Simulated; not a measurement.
# SrLaAlO4 (I4mm): the equilibrium volume, part 2 of 2

Aim: the volume at which the pressure of SrLaAlO4 (I4mm) vanishes.

DFT PBE, scalar-relativistic, plane waves, PAW.

## Step 3: Relaxing cell and atoms

The input, input.yaml:

```yaml
crystal:
  lattice:
    - [-1.90717631, 1.90717631, 6.30715214]
    - [1.90717631, -1.90717631, 6.30715214]
    - [1.90717631, 1.90717631, -6.30715214]
  atoms:
    - { symbol: Al, position: [0.004376, 0.004376, 0.0] }
    - { symbol: La, position: [0.358092, 0.358092, 0.0] }
    - { symbol: O, position: [0.8394, 0.8394, 0.0] }
    - { symbol: O, position: [0.164277, 0.164277, 0.0] }
    - { symbol: O, position: [0.995839, 0.495839, 0.5] }
    - { symbol: O, position: [0.495839, 0.995839, 0.5] }
    - { symbol: Sr, position: [0.642178, 0.642178, 0.0] }
basis:
  ecutwfc: 420
kpoints:
  mp_grid: { grid: [8, 8, 8] }
hamiltonian:
  xc: pbe
scf:
  occupations: { method: gaussian, width: 0.02 }
output:
  forces: true
  stress: true
  eigenvalues: true
relax:
  adjacent_minimum: "off"
  f_tol: 0.005
  max_steps: 80
  cell: { stress_tol: 0.05 }
```

On the command line:

```console
> dft run input.yaml --threads 8 --pin off --max-ram 14336MiB --backend cpu --events-out ev --progress --plain --runs-dir out
```

Output:

```text
Warning: RAYON_NUM_THREADS=8 ignored (pool sized by the plan → 8); use --threads N
basis.fft_grid_basis auto: the FFT boxes are laid along the combinations [[1, 0, 1], [0, 1, 1], [0, 0, 1]] of the cell's own vectors, 3.814, 3.814 and 6.860 Å long. The dense box has 27×27×48 points. Along the cell's own vectors, as sized, it would have 48×48×48, 3.16 times as many. Of the 8 symmetry operations that the crystal satisfies within crystal.symmetry.tolerance (time reversal apart; of a slab, those that keep its plane) the dense box along the cell's own vectors carries 8, and the one as laid loses 6 of those. basis.fft_grid_basis: typed keeps the cell's own vectors: state it where this run's energies or levels are differenced outside the engine with another run's, or held beside a run that keeps those vectors.
Engine: dft, aarch64-unknown-linux-gnu
Pseudopotentials: kind: paw
Pseudopotential: Al, paw, valence charge 3, recommended cutoff 420 eV (normal), Al.paw
Pseudopotential: La, paw, valence charge 11, recommended cutoff 420 eV (normal), La.paw
Pseudopotential: O, paw, valence charge 6, recommended cutoff 420 eV (normal), O.paw
Pseudopotential: Sr, paw, valence charge 10, recommended cutoff 420 eV (normal), Sr.paw
Functional definition: PBE
  parameter kappa = 0.804
  parameter beta = 0.06672455060314922
  exchange = pbe_x(kappa = kappa, mu = beta*pi^2/3)
  correlation = pbe_c(beta = beta)
Crystal: 7 atoms, lattice volume = 91.765 Å³
Basis set: ecut = 420 eV, 1825 PW (Γ), FFT grids on a1+a3, a2+a3, a3, exchange–correlation on 54×54×96 points (8 copies of the dense FFT grid, shifted against one another)
Bands: 31, of which v1, the nominal top of the filled ones, is band 24 counted from 1 (23 counted from 0)
Symmetry: 8 space group operations
Space group: I4mm (ITA 107), of the structure as read, at distance tolerance 4.5e-5 Å
k-points: 59 of 512 (time reversal used)
Non-local potential: Al, projectors of the file, l = 0: 2, l = 1: 2, l = 2: 1
Non-local potential: La, projectors of the file, l = 0: 3, l = 1: 2, l = 2: 2, l = 3: 3
Non-local potential: O, projectors of the file, l = 0: 2, l = 1: 2, l = 2: 1
Non-local potential: Sr, projectors of the file, l = 0: 3, l = 1: 2, l = 2: 2
PAW form: soft (Blöchl's): semilocal exchange-correlation on the pseudo side does not see the compensation charge
PAW one-centre angular grid: Al, 110 points (default); XC on 64 Gauss nodes
PAW one-centre angular grid: La, 590 points (default); XC on 64 Gauss nodes
PAW one-centre angular grid: O, 110 points (default); XC on 64 Gauss nodes
PAW one-centre angular grid: Sr, 110 points (default); XC on 64 Gauss nodes
Initial density: superposition of atomic densities (neutral atoms: chi_scale 0, normalization atom), corrected by the library's trained network
Initial wavefunctions: pseudopotential atomic-orbital guess
Functional: x = pbe(κ = 0.804, μ = 0.2195149727645171), c = pbe(β = 0.06672455060314922)
SCF iter   1: F=—  HF=-12613.569652 eV  |F-HF|=—  |Δ(HF+E_count)|=         —  Δρ=2.52e-3  dr2=6.27e-3  ethr=1.77e-3  ⟨swp⟩=8.2  Hψ=9717  notcnv=0
preconditioner: auto → Resta (q_TF=auto, 2.449 Å⁻¹)  ε∞=5.2  [insulator: Δε(μ)=3.149 eV  Ē_g=12.539 eV  σ=0.020 eV  W_gap=1.00  n_scr=24 (ndim 8)  ℏωp=25.7 eV  f_vac=0.000  D(μ)=0.00/eV (n_scr^D=0)  ε∞_Penn≈5.2]
SCF iter   2: F=—  HF=-12613.571125 eV  |F-HF|=—  |Δ(HF+E_count)|=   1.47e-3  Δρ=1.38e-3  dr2=1.40e-3  ethr=1.31e-5  ⟨swp⟩=2.8  Hψ=4029  notcnv=0  defer=143
SCF iter   3: F=—  HF=-12613.571353 eV  |F-HF|=—  |Δ(HF+E_count)|=   2.27e-4  Δρ=6.08e-4  dr2=4.61e-4  ethr=2.91e-6  ⟨swp⟩=2.0  Hψ=2549  notcnv=0  defer=143
SCF iter   4: F=—  HF=-12613.571397 eV  |F-HF|=—  |Δ(HF+E_count)|=   4.40e-5  Δρ=2.26e-4  dr2=4.11e-5  ethr=9.60e-7  ⟨swp⟩=2.0  Hψ=2466  notcnv=0  defer=143
SCF iter   5: F=—  HF=-12613.571570 eV  |F-HF|=—  |Δ(HF+E_count)|=   1.73e-4  Δρ=1.11e-4  dr2=1.03e-5  ethr=8.55e-8  ⟨swp⟩=2.0  Hψ=2894  notcnv=0  defer=143
SCF iter   6: F=—  HF=-12613.571571 eV  |F-HF|=—  |Δ(HF+E_count)|=   9.02e-7  Δρ=2.78e-5  dr2=8.48e-7  ethr=2.15e-8  ⟨swp⟩=2.0  Hψ=2510  notcnv=0  defer=143
SCF iter   7: F=-12613.571571 eV  HF=-12613.571571 eV  |F-HF|=4.93e-8  |Δ(HF+E_count)|=   6.48e-7  Δρ=9.17e-6  dr2=8.25e-8  ethr=2.08e-10  ⟨swp⟩=8.4  Hψ=9991  notcnv=0
SCF 1 converged in 7 iterations: F = -12613.571571 eV  dr2 = 8.25e-8
relax step   1: F+E_penalty+E_count = -12613.57157132 eV  Δ(F+E_penalty+E_count) = +0.000e0 eV  max|allowed force component| = 7.285e-2 eV/Å  Δτ_max = 0.0000 Å  P = -2.007 GPa  Ω = 91.765 Å³  (7 SCF iters, dr2 threshold 1.00e-7 eV, accepted)
Crystal: 7 atoms, lattice volume = 90.219 Å³
Basis set: ecut = 420 eV, 1777 PW (Γ), FFT grids on a1+a3, a2+a3, a3, exchange–correlation on 54×54×96 points (8 copies of the dense FFT grid, shifted against one another)
Initial density: handed on by an earlier stage of this run
Initial wavefunctions: those handed on with the density
iter 1 solved again at ethr=6.94e-6 eV; its pass at ethr=3.10e-3 eV (dr2=3.33e-3 eV) is discarded
SCF iter   1: F=—  HF=-12613.577756 eV  |F-HF|=—  |Δ(HF+E_count)|=         —  Δρ=2.00e-3  dr2=3.55e-3  ethr=6.94e-6  ⟨swp⟩=2.1  Hψ=10217  notcnv=0
preconditioner: auto → Resta (q_TF=auto, 2.456 Å⁻¹)  ε∞=5.2  [insulator: Δε(μ)=3.223 eV  Ē_g=12.615 eV  σ=0.020 eV  W_gap=1.00  n_scr=24 (ndim 8)  ℏωp=25.9 eV  f_vac=0.000  D(μ)=0.00/eV (n_scr^D=0)  ε∞_Penn≈5.2]
SCF iter   2: F=—  HF=-12613.577003 eV  |F-HF|=—  |Δ(HF+E_count)|=   7.54e-4  Δρ=8.58e-4  dr2=7.14e-4  ethr=6.94e-6  ⟨swp⟩=2.2  Hψ=3284  notcnv=0
SCF iter   3: F=—  HF=-12613.576869 eV  |F-HF|=—  |Δ(HF+E_count)|=   1.34e-4  Δρ=4.08e-4  dr2=1.74e-4  ethr=1.49e-6  ⟨swp⟩=2.5  Hψ=3342  notcnv=0  defer=1
SCF iter   4: F=—  HF=-12613.577020 eV  |F-HF|=—  |Δ(HF+E_count)|=   1.51e-4  Δρ=1.21e-4  dr2=1.19e-5  ethr=3.63e-7  ⟨swp⟩=2.4  Hψ=3140  notcnv=0  defer=1
SCF iter   5: F=—  HF=-12613.577022 eV  |F-HF|=—  |Δ(HF+E_count)|=   2.28e-6  Δρ=8.80e-5  dr2=5.59e-6  ethr=2.49e-8  ⟨swp⟩=2.0  Hψ=3014  notcnv=0  defer=1
SCF iter   6: F=-12613.577022 eV  HF=-12613.577022 eV  |F-HF|=1.62e-7  |Δ(HF+E_count)|=   6.74e-7  Δρ=1.75e-5  dr2=3.12e-7  ethr=1.46e-9  ⟨swp⟩=4.6  Hψ=8836  notcnv=0
SCF 2 converged in 6 iterations: F = -12613.577022 eV  dr2 = 3.12e-7
relax step   2: F+E_penalty+E_count = -12613.57702180 eV  Δ(F+E_penalty+E_count) = -5.450e-3 eV  max|allowed force component| = 3.300e-1 eV/Å  Δτ_max = 0.0151 Å  P = +0.694 GPa  Ω = 90.219 Å³  energy of the carried Pulay correction = +5.144e-3 eV  (6 SCF iters, dr2 threshold 7.00e-7 eV, accepted)
Crystal: 7 atoms, lattice volume = 90.442 Å³
iter 1 solved again at ethr=1.03e-5 eV; its pass at ethr=3.10e-3 eV (dr2=4.95e-3 eV) is discarded
SCF iter   1: F=—  HF=-12613.584551 eV  |F-HF|=—  |Δ(HF+E_count)|=         —  Δρ=2.14e-3  dr2=5.75e-3  ethr=1.03e-5  ⟨swp⟩=2.2  Hψ=9374  notcnv=0
preconditioner: auto → Resta (q_TF=auto, 2.455 Å⁻¹)  ε∞=5.2  [insulator: Δε(μ)=3.050 eV  Ē_g=12.574 eV  σ=0.020 eV  W_gap=1.00  n_scr=24 (ndim 8)  ℏωp=25.9 eV  f_vac=0.000  D(μ)=0.00/eV (n_scr^D=0)  ε∞_Penn≈5.2]
SCF iter   2: F=—  HF=-12613.583338 eV  |F-HF|=—  |Δ(HF+E_count)|=   1.21e-3  Δρ=9.72e-4  dr2=1.04e-3  ethr=1.03e-5  ⟨swp⟩=2.1  Hψ=3313  notcnv=0
SCF iter   3: F=—  HF=-12613.583093 eV  |F-HF|=—  |Δ(HF+E_count)|=   2.44e-4  Δρ=4.80e-4  dr2=2.73e-4  ethr=2.18e-6  ⟨swp⟩=2.0  Hψ=2941  notcnv=0
SCF iter   4: F=—  HF=-12613.583211 eV  |F-HF|=—  |Δ(HF+E_count)|=   1.18e-4  Δρ=1.32e-4  dr2=1.65e-5  ethr=5.70e-7  ⟨swp⟩=2.0  Hψ=2904  notcnv=0
SCF iter   5: F=—  HF=-12613.583209 eV  |F-HF|=—  |Δ(HF+E_count)|=   2.87e-6  Δρ=8.18e-5  dr2=4.75e-6  ethr=3.43e-8  ⟨swp⟩=2.0  Hψ=3141  notcnv=0
SCF iter   6: F=-12613.583208 eV  HF=-12613.583208 eV  |F-HF|=6.17e-8  |Δ(HF+E_count)|=   9.85e-7  Δρ=2.02e-5  dr2=2.42e-7  ethr=1.46e-9  ⟨swp⟩=4.3  Hψ=9486  notcnv=0
SCF 3 converged in 6 iterations: F = -12613.583208 eV  dr2 = 2.42e-7
relax step   3: F+E_penalty+E_count = -12613.58320763 eV  Δ(F+E_penalty+E_count) = -6.186e-3 eV  max|allowed force component| = 1.066e-1 eV/Å  Δτ_max = 0.0167 Å  P = +0.188 GPa  Ω = 90.442 Å³  energy of the carried Pulay correction = +4.399e-3 eV  (6 SCF iters, dr2 threshold 7.00e-7 eV, accepted)
[... from here on, the SCF cycles and remarks between the steps are left out ...]
relax step   4: F+E_penalty+E_count = -12613.58334279 eV  Δ(F+E_penalty+E_count) = -1.352e-4 eV  max|allowed force component| = 5.202e-2 eV/Å  Δτ_max = 0.0058 Å  P = -0.081 GPa  Ω = 90.607 Å³  energy of the carried Pulay correction = +3.845e-3 eV  (5 SCF iters, dr2 threshold 7.00e-7 eV, accepted)
relax step   5: F+E_penalty+E_count = -12613.58340859 eV  Δ(F+E_penalty+E_count) = -6.580e-5 eV  max|allowed force component| = 4.210e-2 eV/Å  Δτ_max = 0.0024 Å  P = -0.117 GPa  Ω = 90.630 Å³  energy of the carried Pulay correction = +3.769e-3 eV  (4 SCF iters, dr2 threshold 1.69e-7 eV, accepted)
relax step   6: F+E_penalty+E_count = -12613.58377940 eV  Δ(F+E_penalty+E_count) = -3.708e-4 eV  max|allowed force component| = 1.984e-2 eV/Å  Δτ_max = 0.0038 Å  P = -0.040 GPa  Ω = 90.585 Å³  energy of the carried Pulay correction = +3.920e-3 eV  (5 SCF iters, dr2 threshold 1.11e-7 eV, accepted)
relax step   7: F+E_penalty+E_count = -12613.58393164 eV  Δ(F+E_penalty+E_count) = -1.522e-4 eV  max|allowed force component| = 7.440e-3 eV/Å  Δτ_max = 0.0032 Å  P = -0.007 GPa  Ω = 90.563 Å³  energy of the carried Pulay correction = +3.994e-3 eV  (6 SCF iters, dr2 threshold 2.46e-8 eV, accepted)
relax step   8: F+E_penalty+E_count = -12613.58394248 eV  Δ(F+E_penalty+E_count) = -1.084e-5 eV  max|allowed force component| = 1.033e-3 eV/Å  Δτ_max = 0.0009 Å  P = +0.001 GPa  Ω = 90.561 Å³  energy of the carried Pulay correction = +3.998e-3 eV  (5 SCF iters, dr2 threshold 3.46e-9 eV, accepted)
relax step   9: F+E_penalty+E_count = -12613.58035170 eV  Δ(F+E_penalty+E_count) = +3.591e-3 eV  max|allowed force component| = 1.052e-3 eV/Å  Δτ_max = 0.0000 Å  P = -0.074 GPa  Ω = 90.561 Å³  stress off target by 9.15e-2 GPa  SCF on the basis re-selected at this cell (its energy is not comparable with the rows above)  (6 SCF iters)
relax step  10: F+E_penalty+E_count = -12613.58061638 eV  Δ(F+E_penalty+E_count) = -2.647e-4 eV  max|allowed force component| = 6.669e-3 eV/Å  Δτ_max = 0.0006 Å  P = +0.059 GPa  Ω = 90.482 Å³  energy of the carried Pulay correction = +2.629e-4 eV  (4 SCF iters, dr2 threshold 2.09e-8 eV, accepted)
relax step  11: F+E_penalty+E_count = -12613.58053413 eV  Δ(F+E_penalty+E_count) = +8.225e-5 eV  max|allowed force component| = 1.482e-2 eV/Å  Δτ_max = 0.0009 Å  P = +0.012 GPa  Ω = 90.506 Å³  energy of the carried Pulay correction = +1.813e-4 eV  (5 SCF iters, dr2 threshold 9.40e-9 eV, rejected (line search))
relax step  12: F+E_penalty+E_count = -12613.58053221 eV  Δ(F+E_penalty+E_count) = +8.418e-5 eV  max|allowed force component| = 2.276e-3 eV/Å  Δτ_max = 0.0003 Å  P = +0.010 GPa  Ω = 90.510 Å³  energy of the carried Pulay correction = +1.697e-4 eV  (7 SCF iters, accepted)
iter 1 solved again at ethr=3.58e-7 eV; its pass at ethr=3.10e-3 eV (dr2=1.72e-4 eV) is discarded
SCF iter   1: F=—  HF=-12613.580184 eV  |F-HF|=—  |Δ(HF+E_count)|=         —  Δρ=9.55e-6  dr2=3.65e-8  ethr=3.58e-7  ⟨swp⟩=4.0  Hψ=15411  notcnv=0
eigensolver tolerance schedule: the retry pair's looser diagonalisation over-reported the residual by 4712.00 of it (diagonalisation noise at 1.20 of the residual, at the tolerance the schedule requests for it); recorded, not acted on — ethr = c·dr2/N_el stays at c = 1.0e-1
SCF iter   2: F=—  HF=-12613.580333 eV  |F-HF|=—  |Δ(HF+E_count)|=   1.49e-4  Δρ=6.73e-6  dr2=3.02e-8  ethr=7.60e-11  ⟨swp⟩=3.8  Hψ=5082  notcnv=0
SCF iter   3: F=—  HF=-12613.580333 eV  |F-HF|=—  |Δ(HF+E_count)|=   3.92e-9  Δρ=3.33e-6  dr2=4.80e-9  ethr=6.30e-11  ⟨swp⟩=2.0  Hψ=2300  notcnv=0
SCF iter   4: F=—  HF=-12613.580333 eV  |F-HF|=—  |Δ(HF+E_count)|=   1.52e-9  Δρ=1.07e-6  dr2=4.61e-10  ethr=1.00e-11  ⟨swp⟩=2.0  Hψ=2453  notcnv=0
SCF iter   5: F=-12613.580333 eV  HF=-12613.580333 eV  |F-HF|=2.36e-11  |Δ(HF+E_count)|=  2.42e-10  Δρ=2.06e-7  dr2=3.08e-11  ethr=1.00e-12  ⟨swp⟩=3.9  Hψ=8033  notcnv=0
SCF 13 converged in 5 iterations: F = -12613.580333 eV  dr2 = 3.08e-11
relax step  13: F+E_penalty+E_count = -12613.58033306 eV  Δ(F+E_penalty+E_count) = +1.992e-4 eV  max|allowed force component| = 2.277e-3 eV/Å  Δτ_max = 0.0000 Å  P = +0.008 GPa  Ω = 90.510 Å³  stress off target by 8.66e-3 GPa  SCF on the basis re-selected at this cell (its energy is not comparable with the rows above)  (5 SCF iters)
basis re-selected at this cell: Δ(F+E_penalty+E_count) = +1.992e-4 eV, ΔP = -0.002 GPa vs the last step (what re-selecting the basis moved, of the pressure what is left beyond the Pulay correction that the steps carried, after the strain that the cell walked since its last selection, with what the two solves' SCF thresholds leave and, on support functions, any second-order correction that the steps lacked; it is no measure of the basis error at this ecutwfc). This SCF's stress stands 8.66e-3 GPa from its target on what of the cell is left free (relax.cell.stress_tol is 5.00e-2 GPa) and its largest allowed force component is 2.28e-3 eV/Å (relax.f_tol is 5.00e-3 eV/Å): within both
SCF converged after 5 iterations
Free energy (F): -12613.580333 eV
Harris-Foulkes:  -12613.580333 eV  (|F-HF|=2.36e-11)
Internal energy: -12613.580333 eV  (E = F + TS)
E sigma→0 (E₀):  -12613.580333 eV
Fermi energy:    11.255618 eV
--- Per-component energies (eV) ---
  E_band       = -3.863248
  E_kinetic    = 1173.766060
  E_local      = -2022.334137  (includes V_loc(G=0)·N_el)
  E_nonlocal   = 498.726123
  E_hartree    = 661.197038
  E_xc         = -654.737508
  E_vxc        = -724.867516  (∫ρ·V_xc dr)
  E_paw        = -9211.288873  (= ΣΔE_a)
  E_vpaw       = -251.557632  (= ΣTr[D̂ρ^β])
  E_aug_tail   = 0.009881  (compensation charges beyond the density's cutoff)
  E_ewald      = -3058.918917
  E_smearing   = -0.000000  (= −TS)
  E_closure    = 0.000000  (closes the sum)
  Σ components = -12613.580333   (vs F -12613.580333, Δ=0.00e0)
--- Forces (eV/Å), atoms counted from 1 ---
  atom   1  Al     0.00000000    -0.00000000     0.00062213
  atom   2  La     0.00000000    -0.00000000    -0.00227944
  atom   3  O     -0.00000000     0.00000000     0.00158962
  atom   4  O     -0.00000000     0.00000000    -0.00158896
  atom   5  O     -0.00000000     0.00000000     0.00002191
  atom   6  O     -0.00000000     0.00000000     0.00002191
  atom   7  Sr     0.00000000     0.00000000     0.00159288
  max |Σ_I F_I| component: 2.00e-5 eV/Å
--- Stress (GPa, compression-positive) ---
        0.008657      -0.000000       0.000000
       -0.000000       0.008657      -0.000000
        0.000000      -0.000000       0.006826
  P = ⅓ Tr σ = 0.0080 GPa (0.080 kbar)
--- Band table (eV; the first three rows and the last of 59) ---
  k-point 0: bands = ["-22.4493", "-20.4738", "-8.3570", "-6.4696", "-6.2772", "-6.2224", "-4.4470", "-4.4470", "-4.0386", "-4.0059", "-4.0059", "-3.1203", "5.3609", "5.3609", "6.2412", "7.3585", "7.7061", "8.4156", "8.4156", "8.9423", "8.9423", "9.4335", "9.4335", "9.5147", "13.2803", "14.3165", "14.4234", "14.6253", "14.6253", "14.7532", "14.7567"]
  k-point 1: bands = ["-22.4399", "-20.4509", "-8.2513", "-6.6256", "-6.5047", "-6.4057", "-4.4832", "-4.2705", "-4.0716", "-3.9644", "-3.6893", "-3.1933", "4.8986", "5.7416", "6.2075", "7.6088", "7.6707", "8.0152", "8.4805", "8.4985", "8.7970", "8.9364", "9.4154", "9.6400", "13.4241", "14.3884", "14.4225", "14.5718", "14.5839", "14.6396", "14.6742"]
  k-point 2: bands = ["-22.4178", "-20.3967", "-7.9954", "-6.9546", "-6.7197", "-6.5650", "-4.6368", "-4.2248", "-4.0291", "-3.8872", "-3.6440", "-3.2732", "4.0977", "6.3561", "6.7339", "7.1747", "7.6673", "7.6855", "8.2061", "8.4739", "8.6200", "8.8881", "9.3967", "9.5734", "13.8573", "14.3496", "14.4207", "14.4744", "14.5107", "14.6112", "14.6535"]
  k-point 58: bands = ["-22.4476", "-20.4770", "-8.4544", "-6.4040", "-6.2774", "-5.8448", "-4.4850", "-4.4850", "-4.2763", "-3.9611", "-3.9611", "-3.3768", "5.3815", "5.3815", "6.7503", "7.7504", "7.7598", "8.2152", "8.2152", "8.6879", "8.9565", "8.9565", "9.4980", "9.4980", "12.8185", "14.2663", "14.4102", "14.5968", "14.5968", "14.7764", "14.7764"]
--- Relaxed structure (11 steps of the walk, 10 accepted, 2 SCFs on fresh bases) ---
  F+E_penalty+E_count = -12613.58033306 eV   max|allowed force component| = 2.277e-3 eV/Å   (the final SCF, on the basis selected at the relaxed cell)
  cell:  # Å, volume = 90.5100 Å³
    - [-1.8981152071793232, 1.8981152071793232, 6.280458432107901]
    - [1.8981152071793232, -1.8981152071793232, 6.280458432107901]
    - [1.8981152071793232, 1.8981152071793232, -6.280458432107901]
  atoms:
    - { symbol: Al, position: [0.00510234949209204, 0.00510234949209204, -2.5269208586085564e-34] }
    - { symbol: La, position: [0.35840713605540014, 0.35840713605540014, 5.05485642418531e-34] }
    - { symbol: O, position: [0.8389014935621112, 0.8389014935621112, 6.717965611435759e-34] }
    - { symbol: O, position: [0.1636846227243045, 0.1636846227243045, 7.340368111104895e-35] }
    - { symbol: O, position: [0.9956888384561046, 0.4956888384561045, 0.49999999999999994] }
    - { symbol: O, position: [0.4956888384561045, 0.9956888384561046, 0.49999999999999994] }
    - { symbol: Sr, position: [0.6425277212538835, 0.6425277212538835, 7.350885793853639e-34] }
```

It took 32 s on 8 threads of Arm Neoverse V2, shared host; peak memory 0.59 GiB.

The steps of the relaxation:

```csv
step,energy from step 1 (meV/atom),largest force component (eV/Å),pressure (GPa),volume (Å³/atom)
1,0.0,0.073,-2.01,13.109
2,-0.8,0.330,0.69,12.888
3,-1.7,0.107,0.19,12.920
4,-1.7,0.052,-0.08,12.944
5,-1.7,0.042,-0.12,12.947
6,-1.7,0.020,-0.04,12.941
7,-1.8,0.007,-0.01,12.938
8,-1.8,0.001,0.00,12.937
9,-1.3,0.001,-0.07,12.937
10,-1.3,0.007,0.06,12.926
11,-1.3,0.015,0.01,12.929
12,-1.3,0.002,0.01,12.930
13,-1.3,0.002,0.01,12.930
```

Step 1 is the start. Step 11 was tried and not accepted. Step 9 repeats a cell on a basis chosen anew, so the energy can jump there without a move. Step 13 repeats the geometry before it on a plane-wave basis chosen anew for the final cell, which leaves the energy as it was. The run keeps the 8 symmetry operations that it found, so it can't reach a distortion that breaks them.

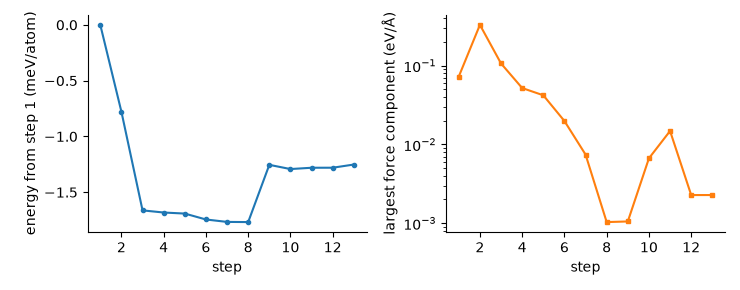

Energy (left) and largest force (right) by step.

This gives: volume 12.930 Å³/atom, pressure 0.01 GPa, mesh gap 3.13 eV.

## Step 4: The cell, before and after

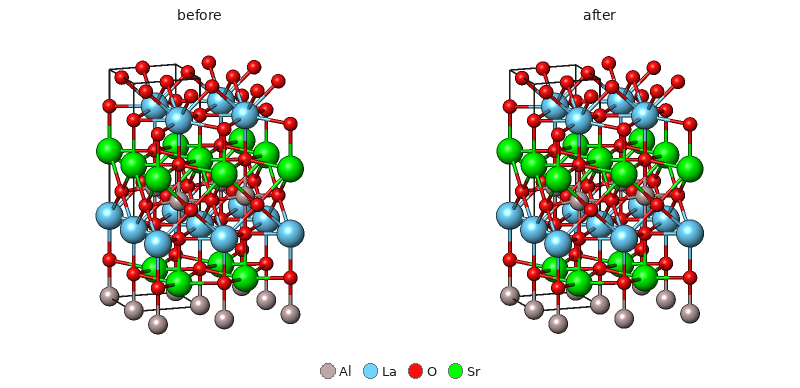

Before and after, drawn at the same scale. Drawn in the start's conventional cell.

How the cell compares, before and after:

| cell as typed | before | after | change |
| --- | --- | --- | --- |
| a (Å) | 6.860 | 6.830 | -0.4 % |
| b (Å) | 6.860 | 6.830 | -0.4 % |
| c (Å) | 6.860 | 6.830 | -0.4 % |
| α (°) | 147.71 | 147.73 | +0.01° |
| β (°) | 147.71 | 147.73 | +0.01° |
| γ (°) | 46.31 | 46.28 | -0.02° |
| volume (Å³/atom) | 13.109 | 12.930 | -1.4 % |
| shortest distance (Å) | 1.910 | 1.902 | -0.4 % |
| space group | I4mm | I4mm | same |

## Step 5: What came out

This closing draws on all 2 parts. Changes of volume or cell count from the first structure of part 1.

| quantity | value |
| --- | --- |
| volume | 12.930 Å³/atom |
| pressure | 0.01 GPa |
| conventional cell | a = 3.796 Å, b = 3.796 Å, c = 12.561 Å, α = 90.00°, β = 90.00°, γ = 90.00° |
| gap on the mesh | 3.13 eV |

What this shows: Over the 2 runs shown the cell moved from 13.11 to 12.93 Å³/atom, a change of -1.4 %, where the pressure is zero within 0.01 GPa.

These are semilocal Kohn-Sham gaps, which aren't the measured quantity. Such gaps usually fall short of the measured ones.
